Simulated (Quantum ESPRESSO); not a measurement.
# The band structure of Cu₃Au

Auricupride (Cu₃Au) in the cubic space group Pm3̄m, a = 3.740 Å. These bands were computed with LDA in Quantum ESPRESSO (a plane-wave cutoff of 544 eV and 10 × 10 × 10 k-points). Zero is the Fermi level.

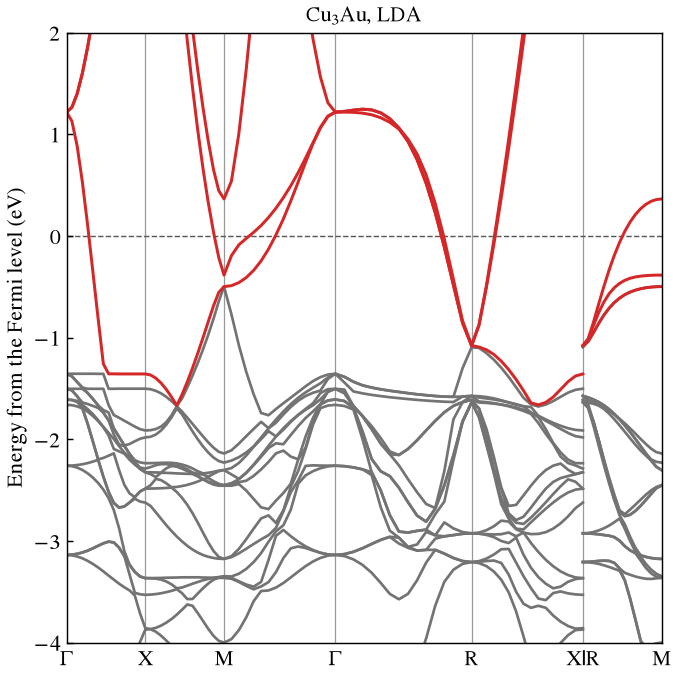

There is no gap: three bands pass through the Fermi level on the path. The lowest of them runs from −1.67 eV between X and M (about 40 % of the way from X) to 1.22 eV at Γ. Another, higher up, runs from −1.08 eV at R to 5.81 eV at X. The run leaves out spin–orbit coupling, which for Au splits and shifts bands noticeably.

Measured cost of this study's runs, whether or not they are used above (Quantum ESPRESSO's pw.x, LDA, Cu3Au, 4 atoms, cutoff 544.2 eV), all on 4 MPI ranks of Intel Xeon at 2.60GHz (Ice Lake), shared host:

| run | k-mesh | wall time |
| --- | --- | --- |
| SCF | 10×10×10 | 17 s |
| bands at fixed density | – | 20 s |

Each time is that of one step. Some steps read the files of earlier runs, which need not all be listed here.

[This study's Quantum ESPRESSO runs used version 7.5.]
